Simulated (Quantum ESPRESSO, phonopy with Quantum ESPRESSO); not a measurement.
## GdAl: heat capacity C_V against temperature, fitted and tested on a withheld row

System: GdAl, 1 Gd and 1 Al in the cell, space group Pm-3m. Cell as run: a = 3.582, b = 3.582, c = 3.582 Å, angles 90.0, 90.0, 90.0°, 2 atoms.

Method: DFT PBEsol, scalar-relativistic, plane waves, PseudoDojo norm-conserving, 4f in core pseudopotentials (Quantum ESPRESSO 7.5). Settings shared by all rows: cutoff 44 Ry, 8×8×8 k-mesh, Marzari-Vanderbilt occupations, smearing width 0.02 Ry, 2×2×2 q-mesh, acoustic sum rule “crystal”, DOS mesh 13×13×13. The files freeze the 4f shell of Gd into the core, so its moment is left out. These are harmonic frequencies at zero temperature: anharmonic shifts and linewidths and thermal expansion are left out. Spin-orbit coupling is left out, which can matter for the heavy elements here. The 4f electrons are frozen in the core as for a trivalent ion, in files made for PBE, so their moments and any magnetic order are left out. The relaxation ran at 44 Ry, under the 52 Ry recommended for these files; the stress of so short a basis can leave the cell about one per cent too small.

Harmonic thermodynamic functions per atom, summed over the density of states scaled to three modes an atom; melting is ignored.

Results; the value marked ? is withheld:

| temperature (K) | heat capacity C_V (J/mol-atom/K) |
| --- | --- |
| 0 | 0.00 |
| 50 | 9.00 |
| 100 | 16.29 |
| 200 | 21.95 |
| 300 | 23.52 |
| 400 | ? |
| 500 | 24.41 |
| 600 | 24.57 |
| 700 | 24.67 |
| 800 | 24.73 |
| 900 | 24.78 |
| 1000 | 24.81 |

What heat capacity C_V should the row at temperature = 400 K hold? Fit a suitable law to the other rows.

**Law.** At high temperature the harmonic heat capacity approaches 3R as C_V = 3R (1 − Θ²/20T² + b/T⁴), a parabola in 1/T², with Θ the second-moment Debye temperature. Only rows above 0.85 × 3R are used. In symbols, C_V = c0 + c1 w + c2 w², w = 10⁴/T², with heat capacity C_V in J/mol-atom/K.

**Fit.** Least squares on 8 rows gives c0 = 24.9423, c1 = -13.4939 and c2 = 6.1031.

| temperature (K) | w | computed | fit | computed − fit |
| --- | --- | --- | --- | --- |
| 200 | 0.25 | 21.95 | 21.950 | 0.000 |
| 300 | 0.11111 | 23.52 | 23.518 | 0.002 |
| 500 | 0.04 | 24.41 | 24.412 | -0.002 |
| 600 | 0.027778 | 24.57 | 24.572 | -0.002 |
| 700 | 0.020408 | 24.67 | 24.669 | 0.001 |
| 800 | 0.015625 | 24.73 | 24.733 | -0.003 |
| 900 | 0.012346 | 24.78 | 24.777 | 0.003 |
| 1000 | 0.01 | 24.81 | 24.808 | 0.002 |

The intercept, 24.94, stands against 3R = 24.94 J/(mol K). From the linear term, Θ = √(−20 × 10⁴ c1 / c0) = 329 K.

**Prediction.** At temperature = 400 K, w = 0.0625, so the law predicts 24.123 J/mol-atom/K. The computed value is 24.12 J/mol-atom/K, within one unit of its last digit of the prediction. The row lies between fitted rows, so this is an interpolation. The miss is of the size of the rounding of the printed values.

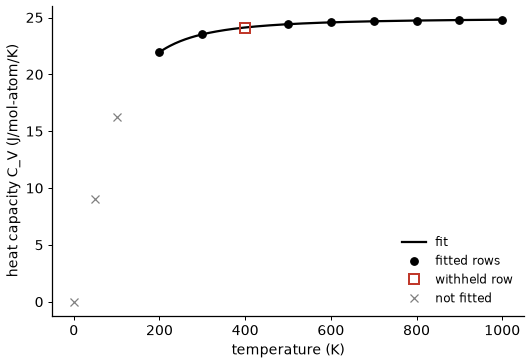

The rows, the fitted law and the withheld row.

Measured cost of this study's runs, whether or not they are used above (PBEsol, GdAl, 2 atoms, k-mesh 8×8×8, cutoff 44 Ry), on shared hosts:

| program | run | q-mesh | hardware | wall time |
| --- | --- | --- | --- | --- |
| Quantum ESPRESSO's pw.x | SCF | – | 4 MPI ranks of Arm Neoverse V2 | 3.4 s |
| Quantum ESPRESSO's ph.x | phonons by linear response | 2×2×2 | 4 MPI ranks of Arm Neoverse V2 | 2.9 min |
| Quantum ESPRESSO's matdyn.x | phonon density of states | 2×2×2 | 1 thread of Arm Neoverse V2 | 1.6 s |

Each time is that of one step. Some steps read the files of earlier runs, which need not all be listed here.

[Hosts, paths, dates, database ids (printed as entryN), source tags and the programs' standing remarks are cut or masked in the printed files.]
